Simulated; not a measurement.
## Single-point calculation, with input and output: Ge

- system: Ge (P4₃2₁2, 12 atoms in the cell)
- method: DFT, PBEsol, plane waves, PAW, no spin polarisation

The structure derives from an entry of the Crystallography Open Database. Figures and captions count atoms from 1; the log counts them from 0 in places.

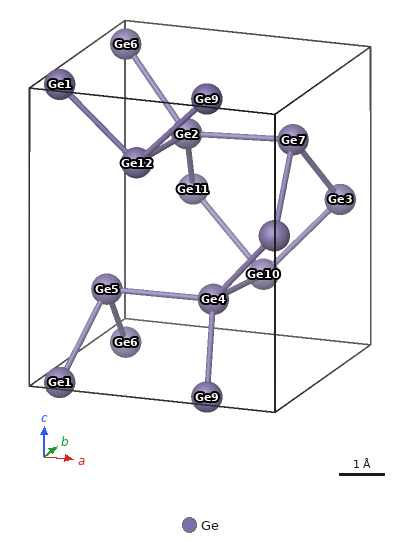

*The structure (ball-and-stick view of the cell of the calculation, seen slightly off an axis; atoms are numbered from 1 in the order of the input).*

Near neighbours in the crystal (not all of them lie inside the picture): Ge has 4 Ge at 2.48 to 2.51 Å.

**Input file**
```yaml
crystal:
  lattice:
    - [5.9247117652, 0.0, 0.0]
    - [0.0, 5.9247117652, 0.0]
    - [0.0, 0.0, 6.9711569698]
  atoms:
    - { symbol: Ge, position: [0.0886848375, 0.0886848375, 0.0] }
    - { symbol: Ge, position: [0.4113151625, 0.5886848375, 0.75] }
    - { symbol: Ge, position: [0.9113151625, 0.9113151625, 0.5] }
    - { symbol: Ge, position: [0.5886848375, 0.4113151625, 0.25] }
    - { symbol: Ge, position: [0.1716473518, 0.3694250636, 0.2567869298] }
    - { symbol: Ge, position: [0.1305749364, 0.6716473518, 0.0067869298] }
    - { symbol: Ge, position: [0.8283526482, 0.6305749364, 0.7567869298] }
    - { symbol: Ge, position: [0.8694250636, 0.3283526482, 0.5067869298] }
    - { symbol: Ge, position: [0.6716473518, 0.1305749364, -0.0067869298] }
    - { symbol: Ge, position: [0.6305749364, 0.8283526482, 0.2432130702] }
    - { symbol: Ge, position: [0.3283526482, 0.8694250636, 0.4932130702] }
    - { symbol: Ge, position: [0.3694250636, 0.1716473518, 0.7432130702] }
basis:
  ecutwfc: 420
  xc_grid: 2
kpoints:
  mp_grid: { grid: [6, 6, 6] }
hamiltonian:
  xc: pbesol
scf:
  occupations: { method: gaussian, width: 0.02 }
  lower_state_search: light
  mixing: { preconditioner: kerker }
output:
  forces: true
  eigenvalues: true
  stress: true
```

Command:
```bash
dft run input.yaml --threads 4 --pin off --max-ram 12288MiB --backend cpu --events-out ev --progress --plain --runs-dir out
```

**What the program printed**
```
Engine: dft, aarch64-unknown-linux-gnu
Pseudopotentials: kind: paw
Pseudopotential: Ge, paw, valence charge 14, recommended cutoff 420 eV (normal), Ge.paw
Functional definition: PBEsol
  exchange = pbesol_x
  correlation = pbesol_c
Crystal: 12 atoms, lattice volume = 244.703 Å³
Basis set: ecut = 420 eV, 4751 PW (Γ), exchange–correlation on 80×80×96 points (8 copies of the dense FFT grid, shifted against one another)
Bands: 101, of which v1, the nominal top of the filled ones, is band 84 counted from 1 (83 counted from 0)
Symmetry: 8 space group operations
Space group: P43212 (ITA 96), of the structure as read, at distance tolerance 6.3e-5 Å
k-points: 40 of 216 (time reversal used)
Non-local potential: Ge, projectors of the file, l = 0: 2, l = 1: 2, l = 2: 3, l = 3: 1
PAW form: soft (Blöchl's): semilocal exchange-correlation on the pseudo side does not see the compensation charge
PAW frozen core: Ge, regenerated for the run's functional, and the local potential with it (the file was generated under x = pbe(κ = 0.804, μ = 0.2195149727645171), c = pbe(β = 0.06672455060314922))
PAW one-centre angular grid: Ge, 590 points (default); XC on 64 Gauss nodes
Initial density: superposition of atomic densities (neutral atoms: chi_scale 0, normalization atom), corrected by the library's trained network
Initial wavefunctions: pseudopotential atomic-orbital guess
Functional: x = pbesol(κ = 0.804, μ = 0.12345679012345678), c = pbesol(β = 0.046)
SCF iter   1: F=—  HF=-51040.655692 eV  |F-HF|=—  |Δ(HF+E_count)|=         —  Δρ=1.88e-3  dr2=6.75e-3  ethr=1.77e-3  ⟨swp⟩=6.0  Hψ=14411  notcnv=0  defer=6
SCF iter   2: F=—  HF=-51040.646523 eV  |F-HF|=—  |Δ(HF+E_count)|=   9.17e-3  Δρ=1.14e-3  dr2=2.67e-3  ethr=4.02e-6  ⟨swp⟩=2.5  Hψ=8128  notcnv=0  defer=281
SCF iter   3: F=—  HF=-51040.646237 eV  |F-HF|=—  |Δ(HF+E_count)|=   2.85e-4  Δρ=3.36e-4  dr2=3.27e-4  ethr=1.59e-6  ⟨swp⟩=2.0  Hψ=6955  notcnv=0  defer=144
automatic band count: iteration 3 solves 97 bands in place of 101: the levels show a gap, and the empty bands left out lie too high to hold charge; the band table lists the bands solved (type scf.n_extra_bands for more)
SCF iter   4: F=—  HF=-51040.646270 eV  |F-HF|=—  |Δ(HF+E_count)|=   3.28e-5  Δρ=2.22e-4  dr2=8.47e-5  ethr=1.94e-7  ⟨swp⟩=2.0  Hψ=6957  notcnv=0  defer=144
SCF iter   5: F=—  HF=-51040.646151 eV  |F-HF|=—  |Δ(HF+E_count)|=   1.19e-4  Δρ=6.45e-5  dr2=8.81e-6  ethr=5.04e-8  ⟨swp⟩=2.0  Hψ=6957  notcnv=0  defer=144
SCF iter   6: F=—  HF=-51040.646141 eV  |F-HF|=—  |Δ(HF+E_count)|=   1.01e-5  Δρ=1.54e-5  dr2=7.53e-7  ethr=5.24e-9  ⟨swp⟩=2.0  Hψ=6957  notcnv=0  defer=144
SCF iter   7: F=—  HF=-51040.646141 eV  |F-HF|=—  |Δ(HF+E_count)|=   1.15e-7  Δρ=1.01e-5  dr2=1.86e-7  ethr=4.48e-10  ⟨swp⟩=2.0  Hψ=6957  notcnv=0  defer=144
SCF iter   8: F=-51040.646141 eV  HF=-51040.646141 eV  |F-HF|=3.13e-8  |Δ(HF+E_count)|=   8.23e-8  Δρ=3.78e-6  dr2=2.75e-8  ethr=5.95e-11  ⟨swp⟩=7.7  Hψ=13466  notcnv=0
SCF 1 converged in 8 iterations: F = -51040.646141 eV  dr2 = 2.75e-8
  greatest PAW one-centre occupation: 0.998 electrons in one spin orbital (limit 2), on the Ge atom at site 10 (counted from 0), in its partial waves of l = 2
SCF converged after 8 iterations
Free energy (F): -51040.646141 eV
Harris-Foulkes:  -51040.646141 eV  (|F-HF|=3.13e-8)
Internal energy: -51040.646141 eV  (E = F + TS)
E sigma→0 (E₀):  -51040.646141 eV
Fermi energy:    9.443794 eV
--- Per-component energies (eV) ---
  E_band       = -1592.049340
  E_kinetic    = 1336.465328
  E_local      = -27722.000700  (includes V_loc(G=0)·N_el)
  E_nonlocal   = 5033.205973
  E_hartree    = 12140.573495
  E_xc         = -900.708072
  E_vxc        = -777.956969  (∫ρ·V_xc dr)
  E_paw        = -23740.512569  (= ΣΔE_a)
  E_vpaw       = -3742.934948  (= ΣTr[D̂ρ^β])
  E_aug_tail   = 0.003764  (compensation charges beyond the density's cutoff)
  E_ewald      = -17198.688596
  E_core_change = 11.015235  (= ΣΔE_core)
  E_smearing   = -0.000000  (= −TS)
  E_closure    = 0.000000  (closes the sum)
  Σ components = -51040.646141   (vs F -51040.646141, Δ=0.00e0)
--- Forces (eV/Å), atoms counted from 1 ---
  atom   1  Ge    -0.00181592    -0.00181592    -0.00000000
  atom   2  Ge     0.00181592    -0.00181592    -0.00000000
  atom   3  Ge     0.00181592     0.00181592     0.00000000
  atom   4  Ge    -0.00181592     0.00181592     0.00000000
  atom   5  Ge     0.00400674     0.00413356     0.00379579
  atom   6  Ge    -0.00413356     0.00400674     0.00379579
  atom   7  Ge    -0.00400674    -0.00413356     0.00379579
  atom   8  Ge     0.00413356    -0.00400674     0.00379579
  atom   9  Ge     0.00400674    -0.00413356    -0.00379579
  atom  10  Ge    -0.00413356    -0.00400674    -0.00379579
  atom  11  Ge    -0.00400674     0.00413356    -0.00379579
  atom  12  Ge     0.00413356     0.00400674    -0.00379579
  max |Σ_I F_I| component: 5.81e-17 eV/Å
--- Stress (GPa, compression-positive) ---
        0.025031       0.000000       0.000000
        0.000000       0.025031       0.000000
        0.000000       0.000000      -0.001517
  P = ⅓ Tr σ = 0.0162 GPa (0.162 kbar)
--- Band table (eV; the first three rows and the last of 40) ---
  k-point 0: bands = ["-15.1309", "-15.1032", "-15.1032", "-15.0849", "-15.0849", "-15.0844", "-15.0799", "-15.0641", "-15.0636", "-15.0636", "-15.0595", "-15.0560", "-15.0548", "-15.0288", "-15.0171", "-15.0147", "-15.0147", "-14.9919", "-14.9882", "-14.9882", "-14.9817", "-14.9817", "-14.9782", "-14.9780", "-14.9557", "-14.9509", "-14.9509", "-14.9507", "-14.9431", "-14.9258", "-14.9258", "-14.9175", "-14.9128", "-14.9031", "-14.9031", "-14.8937", "-14.8902", "-14.8902", "-14.8867", "-14.8851", "-14.8841", "-14.8602", "-14.8602", "-14.8586", "-14.8387", "-14.8387", "-14.8280", "-14.8280", "-14.8210", "-14.8160", "-14.8108", "-14.7979", "-14.7917", "-14.7917", "-14.7885", "-14.7854", "-14.7801", "-14.7486", "-14.7486", "-14.7341", "-3.3514", "-0.8623", "-0.8623", "0.0120", "0.5562", "0.5562", "0.6444", "2.8793", "3.3682", "3.3682", "3.4965", "3.9096", "5.2617", "5.5304", "5.5304", "5.7923", "6.0605", "6.3374", "6.3374", "7.4672", "8.1588", "8.2130", "8.2130", "8.9866", "10.6097", "10.8599", "10.8599", "11.7038", "12.4745", "12.8374", "12.9662", "13.4813", "13.4813", "13.5296", "14.0398", "14.0398", "15.2372"]
  k-point 1: bands = ["-15.1308", "-15.1127", "-15.0940", "-15.0845", "-15.0838", "-15.0836", "-15.0799", "-15.0673", "-15.0655", "-15.0638", "-15.0618", "-15.0613", "-15.0431", "-15.0257", "-15.0158", "-15.0139", "-15.0129", "-14.9951", "-14.9915", "-14.9880", "-14.9800", "-14.9799", "-14.9788", "-14.9778", "-14.9594", "-14.9588", "-14.9493", "-14.9478", "-14.9391", "-14.9314", "-14.9214", "-14.9214", "-14.9146", "-14.9046", "-14.8978", "-14.8974", "-14.8918", "-14.8904", "-14.8856", "-14.8852", "-14.8783", "-14.8631", "-14.8585", "-14.8565", "-14.8440", "-14.8319", "-14.8298", "-14.8244", "-14.8228", "-14.8175", "-14.8133", "-14.7993", "-14.7928", "-14.7926", "-14.7891", "-14.7801", "-14.7786", "-14.7529", "-14.7448", "-14.7348", "-3.2752", "-1.5451", "-0.2146", "0.0295", "0.3335", "0.6768", "0.9355", "2.5405", "3.0037", "3.6009", "3.6855", "3.8528", "4.9072", "5.0688", "6.0541", "6.1003", "6.4309", "6.4490", "6.7027", "7.2740", "7.8842", "8.1287", "8.3155", "8.5664", "10.9924", "11.0440", "11.2140", "11.9469", "12.0457", "12.1188", "12.3285", "12.5296", "13.3972", "13.4323", "14.8058", "15.0078", "15.0135"]
  k-point 2: bands = ["-15.1298", "-15.1209", "-15.0865", "-15.0823", "-15.0822", "-15.0820", "-15.0803", "-15.0720", "-15.0694", "-15.0658", "-15.0647", "-15.0622", "-15.0284", "-15.0202", "-15.0133", "-15.0124", "-15.0075", "-15.0008", "-14.9982", "-14.9913", "-14.9846", "-14.9773", "-14.9762", "-14.9733", "-14.9654", "-14.9603", "-14.9543", "-14.9440", "-14.9371", "-14.9337", "-14.9298", "-14.9179", "-14.9149", "-14.9089", "-14.9005", "-14.8973", "-14.8913", "-14.8870", "-14.8869", "-14.8831", "-14.8710", "-14.8649", "-14.8582", "-14.8564", "-14.8409", "-14.8298", "-14.8277", "-14.8273", "-14.8218", "-14.8186", "-14.8183", "-14.8053", "-14.7926", "-14.7925", "-14.7856", "-14.7805", "-14.7707", "-14.7579", "-14.7416", "-14.7366", "-3.0481", "-2.1661", "0.0749", "0.2113", "0.3039", "0.7315", "1.3898", "2.0281", "2.8345", "3.4942", "3.7493", "3.7829", "4.6457", "4.8532", "6.1543", "6.4846", "6.9664", "7.0499", "7.0928", "7.2437", "7.6661", "8.0594", "8.2178", "8.3542", "10.5218", "10.7781", "11.2082", "11.2659", "11.7907", "11.9285", "12.2560", "12.7693", "13.3268", "14.2854", "14.3141", "14.7127", "14.9242"]
  k-point 39: bands = ["-15.1097", "-15.1097", "-15.1097", "-15.1097", "-15.0763", "-15.0763", "-15.0763", "-15.0763", "-15.0441", "-15.0441", "-15.0441", "-15.0441", "-15.0249", "-15.0249", "-15.0249", "-15.0249", "-14.9954", "-14.9954", "-14.9954", "-14.9954", "-14.9778", "-14.9778", "-14.9778", "-14.9778", "-14.9598", "-14.9598", "-14.9598", "-14.9598", "-14.9280", "-14.9280", "-14.9280", "-14.9280", "-14.9010", "-14.9010", "-14.9010", "-14.9010", "-14.8759", "-14.8759", "-14.8759", "-14.8759", "-14.8614", "-14.8614", "-14.8614", "-14.8614", "-14.8434", "-14.8434", "-14.8434", "-14.8434", "-14.8147", "-14.8147", "-14.8147", "-14.8147", "-14.7965", "-14.7965", "-14.7965", "-14.7965", "-14.7646", "-14.7646", "-14.7646", "-14.7646", "-1.1764", "-1.1764", "-1.1764", "-1.1764", "-0.1490", "-0.1490", "-0.1490", "-0.1490", "4.6708", "4.6708", "4.6708", "4.6708", "6.4658", "6.4658", "6.4658", "6.4658", "7.7970", "7.7970", "7.7970", "7.7970", "8.1993", "8.1993", "8.1993", "8.1993", "10.3938", "10.3938", "10.3938", "10.3938", "11.1356", "11.1356", "11.1356", "11.1356", "13.2860", "13.2860", "13.2860", "13.2860", "14.6017"]
```

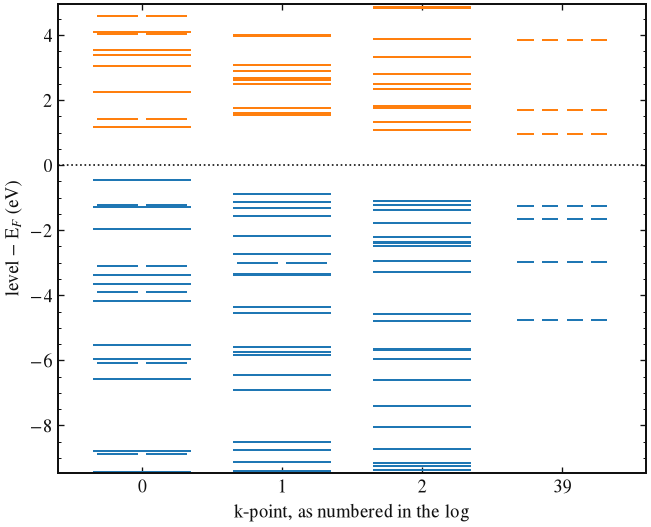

*Kohn–Sham levels near the Fermi level (dotted) at the few k-points that the log prints; levels within 0.02 eV of each other stand side by side.*

Among these points the highest filled and lowest empty levels are 1.41 eV apart; the gap on the full mesh, 0.45 eV, has an edge at a point that isn't printed.

**Results in brief**

- outcome: converged
- space group (tolerance 0.01 Å): P4₃2₁2 (96)
- electrons treated: 168
- free energy: −51040.6461 eV
- Fermi energy: 9.444 eV
- gap on the k-point mesh: 0.45 eV
- pressure: 0.02 GPa
- largest force (length of the vector): 0.007 eV/Å
- hardware: 4 threads of Arm Neoverse V2, 24 GiB of memory available, shared host
- wall time: 24 s (CPU time 94 s)
- peak memory: 1.2 GiB

Settings chosen away from the usual ones: scf.lower_state_search set to light; basis.xc_grid set to 2; scf.mixing.preconditioner set to kerker.
